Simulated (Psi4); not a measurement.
# M06-2X/aug-cc-pVDZ run of CH2F2 (difluoromethane)

Aim: the energy change on altering one bond length of CH2F2 (difluoromethane) at M06-2X/aug-cc-pVDZ, from 2 runs. 

Program for the calculation: Psi4 1.11.

**What was measured.**

NIST CCCBDB quotes, for the gas: dipole moment 1.97 D.

The results are compared with them further down.

**1. The system as given**

The species is CH2F2 (5 atoms), meant as a singlet with charge 0. SMILES: `FCF`. The coordinates come from a PBE0-D4/def2-TZVP relaxation.

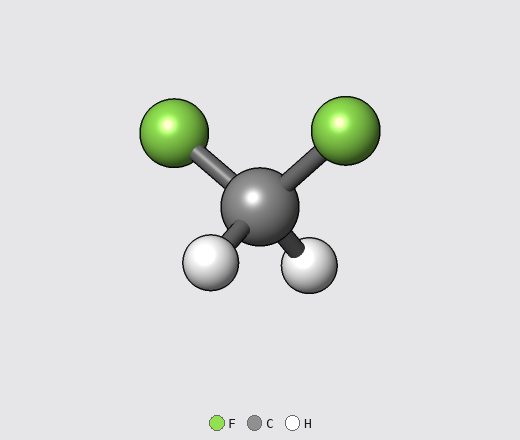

Viewed from a chosen angle; fluorine green, carbon grey, hydrogen white.

**2. Energy and gradient at M06-2X/aug-cc-pVDZ**

File job.inp:

```
memory 1600 mb

molecule {
  0 1
  F     -2.02824305     0.36131564     1.31959575
  C      0.01908623    -0.03193637    -0.15552446
  F      2.06074634    -0.33863892     1.34775267
  H     -0.26966392    -1.76292550    -1.24627438
  H      0.31237173     1.63310132    -1.34378425
  units au
  symmetry c1
}

set {
  basis                aug-cc-pVDZ
  puream               true
  e_convergence        1e-09
  d_convergence        1e-08
  scf_type             pk
  dft_radial_points    99
  dft_spherical_points 590
}

E, wfn = gradient('m06-2x', return_wfn=True)
oeprop(wfn, 'MAYER_INDICES', 'DIPOLE', 'QUADRUPOLE')
```

Command:

```bash
psi4 job.inp job.out -n 1
```

job.out:

```text
[...]
  Running in c1 symmetry.
[...]
  Nuclear repulsion =   77.468210557766199
[...]
  Multiplicity = 1
[...]
  Nalpha       = 13
  Nbeta        = 13
[...]
    Number of basis functions: 87
[...]
   @RKS iter   1:  -238.89711203919143   -4.01730e-01   3.44835e-03 DIIS/ADIIS
[...]
   @RKS iter  10:  -238.93242145126473   -8.52651e-14   7.89855e-09 DIIS
[...]
    Orbital Energies [Eh]
    ---------------------
    Doubly Occupied:
       1A    -25.280578     2A    -25.280570     3A    -10.714754
       4A     -1.410913     5A     -1.351535     6A     -0.816996
       7A     -0.647887     8A     -0.644954     9A     -0.640600
      10A     -0.531807    11A     -0.505282    12A     -0.504906
      13A     -0.427525
[...]
  @RKS Final Energy:  -238.93242145126473
   => Energetics <=
    Nuclear Repulsion Energy =             77.4682105577661986
    One-Electron Energy =                -484.5489703668021093
    Two-Electron Energy =                 181.1149447089028968
    DFT Exchange-Correlation Energy =     -12.9666063511317180
    Empirical Dispersion Energy =           0.0000000000000000
    VV10 Nonlocal Energy =                  0.0000000000000000
    Total Energy =                       -238.9324214512647302
[...]
  -Total Gradient:
     Atom            X                  Y                   Z
    ------   -----------------  -----------------  -----------------
       1        0.005168622865    -0.001037390015    -0.005397178955
       2       -0.000040669491     0.000202045905     0.009391904027
       3       -0.005144553187     0.000729497096    -0.005471547677
       4        0.000383363325     0.002244761673     0.000624230100
       5       -0.000366450875    -0.002142738057     0.000713848651
[...]
 Multipole Moments:
 ------------------------------------------------------------------------------------
     Multipole            Electronic (a.u.)      Nuclear  (a.u.)        Total (a.u.)
 ------------------------------------------------------------------------------------
 L = 1.  Multiply by 2.5417464519 to convert [e a0] to [Debye]
 Dipole X            :         -0.0036041            0.0050676            0.0014635
 Dipole Y            :          0.0531745           -0.0757344           -0.0225599
 Dipole Z            :          1.8352126           -2.6109082           -0.7756956
 Magnitude           :                                                    0.7760250
 L = 2.  Multiply by 1.3450342976 to convert [e a0^2] to [Debye ang]
 Quadrupole XX       :        -89.5804281           75.4087096          -14.1717186
 Quadrupole XY       :         12.3692647          -11.8922736            0.4769910
[...]
```

Wall time 45 s (1 thread of AMD EPYC 7R43 (Zen 3), shared host); peak memory 0.93 GiB.

**3. The distorted shape**

File calc.in:

```
memory 1600 MB

molecule {
  F     -1.259544    -0.866143     1.452876
  C     -0.176144    -1.074243     0.672276
  F      0.904256    -1.236543     1.467776
  H     -0.328944    -1.990243     0.095076
  H      0.165300     0.864200    -0.711100
  symmetry c1
}

set reference rks
set puream true
set e_convergence 1e-09
set d_convergence 1e-08
set scf_type pk
set dft_radial_points 99
set dft_spherical_points 590

energy_value, wavefunction = gradient("m06-2x/aug-cc-pVDZ", return_wfn=True)
oeprop(wavefunction, "WIBERG_LOWDIN_INDICES", "DIPOLE", "MAYER_INDICES", title="M06-2X")
print_variables()
```

Command:

```bash
psi4 calc.in calc.out -n 1
```

calc.out:

```text
[...]
  Running in c1 symmetry.
[...]
  Nuclear repulsion =   74.049094938264716
[...]
  Multiplicity = 1
[...]
  Nalpha       = 13
  Nbeta        = 13
[...]
    Number of basis functions: 87
[...]
   @RKS iter   1:  -238.66774580869995   -4.44712e-01   4.02615e-03 ADIIS/DIIS
[...]
   @RKS iter  11:  -238.74932666507533   -1.42109e-12   8.99496e-09 DIIS
[...]
    Orbital Energies [Eh]
    ---------------------
    Doubly Occupied:
       1A    -25.321895     2A    -25.321887     3A    -10.782635
       4A     -1.443520     5A     -1.384901     6A     -0.821923
       7A     -0.675570     8A     -0.672426     9A     -0.624896
      10A     -0.558784    11A     -0.537511    12A     -0.516604
      13A     -0.315417
[...]
  @RKS Final Energy:  -238.74932666507533
   => Energetics <=
    Nuclear Repulsion Energy =             74.0490949382647159
    One-Electron Energy =                -476.9927481948283230
    Two-Electron Energy =                 177.0547389111436019
    DFT Exchange-Correlation Energy =     -12.8604123196553335
    Empirical Dispersion Energy =           0.0000000000000000
    VV10 Nonlocal Energy =                  0.0000000000000000
    Total Energy =                       -238.7493266650753299
[...]
  -Total Gradient:
     Atom            X                  Y                   Z
    ------   -----------------  -----------------  -----------------
       1       -0.019532266022    -0.007020002859     0.015697639381
       2       -0.002861870921    -0.017302910517    -0.015921453876
       3        0.015876925676    -0.013081940816     0.015940798513
       4       -0.001313745247    -0.007074869510     0.015333254309
       5        0.007845587488     0.044565870188    -0.031034519319
[...]
 Multipole Moments:
 ------------------------------------------------------------------------------------
     Multipole            Electronic (a.u.)      Nuclear  (a.u.)        Total (a.u.)
 ------------------------------------------------------------------------------------
 L = 1.  Multiply by 2.5417464519 to convert [e a0] to [Debye]
 Dipole X            :         -0.2649309            0.1797082           -0.0852227
 Dipole Y            :         -1.4254387            0.9157335           -0.5097052
 Dipole Z            :          3.0207135           -3.3184722           -0.2977588
 Magnitude           :                                                    0.5964248
[...]
```

It took 44 s on 1 thread of AMD EPYC 7R43 (Zen 3), shared host; peak memory 0.91 GiB.

**4. Summary of results**

Level: M06-2X/aug-cc-pVDZ.

| quantity | value |
| --- | --- |
| first shape: total energy | -238.93242 Eh |
| first shape: dipole moment | 1.97 D |
| first shape: HOMO energy | -11.63 eV |
| first shape: LUMO energy | -0.04 eV |
| first shape: HOMO–LUMO gap | 11.59 eV |
| first shape: largest force on an atom | 0.483 eV/Å |
| distorted shape: total energy | -238.74933 Eh |
| distorted shape: dipole moment | 1.52 D |
| distorted shape: HOMO energy | -8.58 eV |
| distorted shape: LUMO energy | -2.89 eV |
| distorted shape: HOMO–LUMO gap | 5.70 eV |
| distorted shape: largest force on an atom | 2.822 eV/Å |
| energy change with the C2–H5 bond stretched from 1.094 to 2.406 Å | 4.982 eV |

With the C2–H5 bond stretched from 1.094 to 2.406 Å the energy rises by 4.98 eV (481 kJ/mol). The first shape isn't relaxed at this level, so the change isn't measured from a minimum. A restricted reference can't describe the breaking bond well at this length. The largest force (first shape) is 0.48 eV/Å: the shape isn't a stationary point for this species at this level. The measured dipole moment is 1.97 D (NIST CCCBDB); the computed value is within 0.01 D.
